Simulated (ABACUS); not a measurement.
## Band-structure run of GaSb (part 1 of 2)

System: GaSb (F-43m, 2 atoms in the cell).
Method: Kohn-Sham DFT of a periodic cell, PBE, PseudoDojo NC SR 0.4.1 PBE standard, no spin polarisation (ABACUS 3.10.1).

The structure derives from an entry of the Crystallography Open Database.

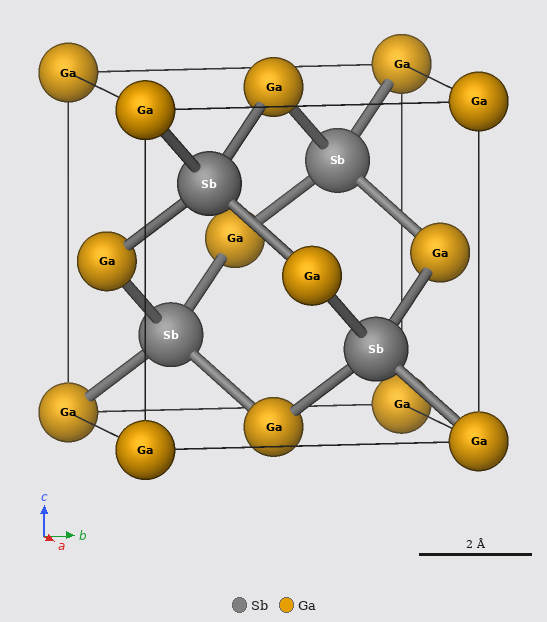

Fig. 1: The structure as given in the input (ball-and-stick view of the cell 4 times as large as that of the calculation, set on its symmetry axes, seen slightly off an axis). Near neighbours in the crystal (not all of them lie inside the picture): Sb has 4 Ga at 2.65 Å; Ga has 4 Sb at 2.65 Å.

Input file:
```
INPUT_PARAMETERS
suffix              GaSb
calculation         scf
basis_type          lcao
pseudo_dir          ./
orbital_dir         ./
symmetry            1
dft_functional      pbe
ecutwfc             100
pseudo_rcut         10
nspin               1
nbands              18
ks_solver           scalapack_gvx
smearing_method     fd
smearing_sigma      0.00367493
scf_thr             1e-07
scf_nmax            100
mixing_type         broyden
mixing_beta         0.7
cal_force           1
cal_stress          1
out_mul             1
out_chg             1
out_pot             2
out_elf             1
```

File STRU:
```
ATOMIC_SPECIES
Sb 121.7600 Sb.upf
Ga 69.7230 Ga.upf

NUMERICAL_ORBITAL
Sb_confined-atom_8au_1s1p1d.orb
Ga_confined-atom_8au_1s1p1d.orb

LATTICE_CONSTANT
1.8897261246

LATTICE_VECTORS
0.0000000000 3.0590000000 3.0590000000
3.0590000000 0.0000000000 3.0590000000
3.0590000000 3.0590000000 0.0000000000

ATOMIC_POSITIONS
Cartesian

Sb
0.0
1
4.5885000000 4.5885000000 4.5885000000 1 1 1

Ga
0.0
1
0.0000000000 0.0000000000 0.0000000000 1 1 1
```

File KPT:
```
K_POINTS
0
Gamma
7 7 7 0 0 0
```

Launch command:
```bash
OMP_NUM_THREADS=1 mpirun -np 4 abacus > log
```

Log:
```
ABACUS v3.10.1

               Atomic-orbital Based Ab-initio Computation at UStc

 ------------------------------------------------------------------------------------

 READING GENERAL INFORMATION
                           global_out_dir = OUT.GaSb/
                           global_in_card = INPUT
                               pseudo_dir = ./
                              orbital_dir = ./
                                    DSIZE = 4
                                    GSIZE = 1

 READING UNITCELL INFORMATION
                                    ntype = 2
                  lattice constant (Bohr) = 1.88973
              lattice constant (Angstrom) = 1

 READING ATOM TYPE 1
                               atom label = Sb
                      L=0, number of zeta = 1
                      L=1, number of zeta = 1
                      L=2, number of zeta = 1
             number of atom for this type = 1

 READING ATOM TYPE 2
                               atom label = Ga
                      L=0, number of zeta = 1
                      L=1, number of zeta = 1
                      L=2, number of zeta = 1
             number of atom for this type = 1

                        TOTAL ATOM NUMBER = 2
CARTESIAN COORDINATES ( UNIT =       1.889726124600 Bohr ).
    atom                   x                   y                   z     mag                  vx                  vy                  vz
tauc_Sb1            4.5885000000        4.5885000000        4.5885000000  0.0000        0.0000000000        0.0000000000        0.0000000000
tauc_Ga1            0.0000000000        0.0000000000        0.0000000000  0.0000        0.0000000000        0.0000000000        0.0000000000

                          Volume (Bohr^3) = 386.336
                             Volume (A^3) = 57.249

 Lattice vectors: (Cartesian coordinate: in unit of a_0)
                   +0              +3.059              +3.059
               +3.059                  +0              +3.059
               +3.059              +3.059                  +0
 Reciprocal vectors: (Cartesian coordinate: in unit of 2 pi/a_0)
            -0.163452           +0.163452           +0.163452
            +0.163452           -0.163452           +0.163452
            +0.163452           +0.163452           -0.163452
 The esolver type has been set to : ksdft_lcao

                PAO radial cut off (Bohr) = 10

 Read in pseudopotential file is Sb.upf
                     pseudopotential type = NC
          exchange-correlation functional = PBE
                 nonlocal core correction = 1
                        valence electrons = 15
                                     lmax = 2
                           number of zeta = 3
                     number of projectors = 6
                           L of projector = 0
                           L of projector = 0
                           L of projector = 1
                           L of projector = 1
                           L of projector = 2
                           L of projector = 2
                PAO radial cut off (Bohr) = 10

 Read in pseudopotential file is Ga.upf
                     pseudopotential type = NC
          exchange-correlation functional = PBE
                 nonlocal core correction = 1
                        valence electrons = 13
                                     lmax = 2
                           number of zeta = 3
                     number of projectors = 6
                           L of projector = 0
                           L of projector = 0
                           L of projector = 1
                           L of projector = 1
                           L of projector = 2
                           L of projector = 2
     initial pseudo atomic orbital number = 18

 SETUP THE ELECTRONS NUMBER
            electron number of element Sb = 15
      total electron number of element Sb = 15
            electron number of element Ga = 13
      total electron number of element Ga = 13
            AUTOSET number of electrons:  = 28
                           occupied bands = 14
                                   NLOCAL = 18
                                   NBANDS = 18
                                   NBANDS = 18
                                   NLOCAL = 18

%%%%%%%%%%%%%%%%%%%%%%%%%%%%%%%%%%%%%%%%%%%%%%%%%%%%%%%%%%%%%%%%%%%%%%%%%%%%%%%%%%%%%%%%%%%%%%%%%%%%%%%%%%
 Warning: the number of valence electrons in pseudopotential > 5 for Sb: [Kr] 4d10 5s2 5p3
 Warning: the number of valence electrons in pseudopotential > 3 for Ga: [Ar] 3d10 4s2 4p1
 Pseudopotentials with additional electrons can yield (more) accurate outcomes, but may be less efficient.
 If you're confident that your chosen pseudopotential is appropriate, you can safely ignore this warning.
%%%%%%%%%%%%%%%%%%%%%%%%%%%%%%%%%%%%%%%%%%%%%%%%%%%%%%%%%%%%%%%%%%%%%%%%%%%%%%%%%%%%%%%%%%%%%%%%%%%%%%%%%%

 SETUP THE PLANE WAVE BASIS
 energy cutoff for charge/potential (unit:Ry) = 400
            fft grid for charge/potential = [ 54, 54, 54 ]
                        fft grid division = [ 2, 2, 2 ]
        big fft grid for charge/potential = [ 27, 27, 27 ]
                                     nbxx = 5103
                                     nrxx = 40824

 SETUP PLANE WAVES FOR CHARGE/POTENTIAL
                    number of plane waves = 51913
                         number of sticks = 1831

 PARALLEL PW FOR CHARGE/POTENTIAL
     PROC   COLUMNS(POT)             PW
        1            455          12979
        2            459          12978
        3            459          12978
        4            458          12978
 --------------- sum -------------------
        4           1831          51913
                            number of |g| = 450
                                  max |g| = 36.1208
                                  min |g| = 0.0801498

----------- Double Check Mixing Parameters Begin ------------
mixing_type: broyden
mixing_beta: 0.7
mixing_gg0: 1
mixing_gg0_min: 0.1
mixing_ndim: 8
----------- Double Check Mixing Parameters End ------------

 LATTICE VECTORS: (CARTESIAN COORDINATE: IN UNIT OF A0)
                   +0              +3.059              +3.059
               +3.059                  +0              +3.059
               +3.059              +3.059                  +0
                       right hand lattice = 1
                                   NORM_A = 4.32608
                                   NORM_B = 4.32608
                                   NORM_C = 4.32608
                           ALPHA (DEGREE) = 60
                           BETA  (DEGREE) = 60
                           GAMMA (DEGREE) = 60

 The lattice vectors have been changed (STRU_SIMPLE.cif)

(for optimal symmetric configuration:)
                             BRAVAIS TYPE = 3
                     BRAVAIS LATTICE NAME = 03. Cubic F (face-centered)
                                    ibrav = 3
                                    IBRAV = 3
                                  BRAVAIS = FACE CENTERED CUBIC
                       LATTICE CONSTANT A = 6.118
Original cell was already a primitive cell.
                        ROTATION MATRICES = 48
              PURE POINT GROUP OPERATIONS = 24
                   SPACE GROUP OPERATIONS = 24
                                       C2 = 3
                                       C3 = 8
                                       C4 = 0
                                       C6 = 0
                                       S1 = 6
                                       S3 = 0
                                       S4 = 6
                                       S6 = 0
                              POINT GROUP = T_d
                                       C2 = 3
                                       C3 = 8
                                       C4 = 0
                                       C6 = 0
                                       S1 = 6
                                       S3 = 0
                                       S4 = 6
                                       S6 = 0
               POINT GROUP IN SPACE GROUP = T_d

 SETUP K-POINTS
                                    nspin = 1
                   Input type of k points = Monkhorst-Pack(Gamma)
                                   nkstot = 343
                       right hand lattice = 1
(for reciprocal lattice: )
                             BRAVAIS TYPE = 2
                     BRAVAIS LATTICE NAME = 02. Cubic I (body-centered)
                                    ibrav = 2
                       right hand lattice = 1
(for k-lattice: )
                             BRAVAIS TYPE = 2
                     BRAVAIS LATTICE NAME = 02. Cubic I (body-centered)
                                    ibrav = 2
                       right hand lattice = 1
                        ROTATION MATRICES = 48
                               nkstot_ibz = 20
K-POINTS REDUCTION ACCORDING TO SYMMETRY
     IBZ    DIRECT_X    DIRECT_Y    DIRECT_Z  WEIGHT  ibz2bz
       1  0.00000000  0.00000000  0.00000000  0.0029       0
       2  0.14285714  0.14285714  0.14285714  0.0233       1
       3  0.28571429  0.28571429  0.28571429  0.0233       2
       4  0.42857143  0.42857143  0.42857143  0.0233       3
       5  0.14285714  0.14285714  0.00000000  0.0175       8
       6  0.28571429  0.14285714  0.28571429  0.0700       9
       7  0.42857143  0.28571429  0.42857143  0.0700      10
       8 -0.42857143  0.42857143  0.42857143  0.0700      11
       9  0.42857143  0.28571429  0.28571429  0.0700      12
      10  0.28571429  0.14285714  0.14285714  0.0350      13
      11  0.28571429  0.28571429  0.00000000  0.0175      16
      12  0.42857143  0.42857143  0.14285714  0.0700      17
      13 -0.28571429  0.42857143  0.42857143  0.0700      18
      14 -0.42857143  0.28571429  0.28571429  0.0350      19
      15  0.42857143  0.42857143  0.00000000  0.0175      24
      16 -0.14285714  0.42857143  0.42857143  0.0350      25
      17  0.42857143  0.28571429  0.14285714  0.0700      66
      18 -0.42857143  0.42857143  0.28571429  0.1399      67
      19 -0.42857143  0.42857143  0.14285714  0.0700      74
      20 -0.28571429  0.42857143  0.28571429  0.0700      75

                               nkstot now = 20
[... K-POINTS DIRECT COORDINATES: 20 rows ...]

           k-point number in this process = 20
       minimum distributed K point number = 20
[... stars of the k points ...]

[... K-POINTS CARTESIAN COORDINATES: 20 rows ...]

[... K-POINTS DIRECT COORDINATES: 20 rows ...]

 SETUP PLANE WAVES FOR WAVE FUNCTIONS
     energy cutoff for wavefunc (unit:Ry) = 100
              fft grid for wave functions = [ 54, 54, 54 ]
                    number of plane waves = 8099
                         number of sticks = 535

 PARALLEL PW FOR WAVE FUNCTIONS
     PROC   COLUMNS(POT)             PW
        1            134           2025
        2            134           2025
        3            134           2025
        4            133           2024
 --------------- sum -------------------
        4            535           8099

 SET NONLOCAL PSEUDOPOTENTIAL PROJECTORS
 SET NONLOCAL PSEUDOPOTENTIAL PROJECTORS
 max number of nonlocal projetors among all species is 6

 -------------------------------------------
 SELF-CONSISTENT
 -------------------------------------------

 SETUP SEARCHING RADIUS FOR PROGRAM TO SEARCH ADJACENT ATOMS
                  longest orb rcut (Bohr) = 8
   longest nonlocal projector rcut (Bohr) = 2.14
                     search radius (Bohr) = 20.3
              searching radius is (Bohr)) = 20.3
         searching radius unit is (Bohr)) = 1.89
                         PeriodicBoundary = 1
                        Radius(unit:lat0) = 10.7
                                   glayer = [ 5, 5, 5 ]
                             glayer_minus = [ 4, 4, 4 ]

Find the coordinate range of the input atom(unit:lat0).
                                  min_tau = [ -24.5, -24.5, -24.5 ]
                                  max_tau = [ 29.1, 29.1, 29.1 ]
                                BoxNumber = [ 9, 9, 9 ]

 SETUP EXTENDED REAL SPACE GRID FOR GRID INTEGRATION
                          real space grid = [ 54, 54, 54 ]
                 big cell numbers in grid = [ 27, 27, 27 ]
             meshcell numbers in big cell = [ 2, 2, 2 ]
                        extended fft grid = [ 33, 33, 33 ]
                dimension of extened grid = [ 94, 94, 94 ]
                            UnitCellTotal = 125
              Atom number in sub-FFT-grid = 2
    Local orbitals number in sub-FFT-grid = 18
                                ParaV.nnr = 5959
                                 init_chg = atomic

 LCAO ALGORITHM --------------- ION=   1  ELEC=   1--------------------------------

 Density error is 0.0188209955074
----------------------------------------------------------
     Energy           Rydberg                 eV
```
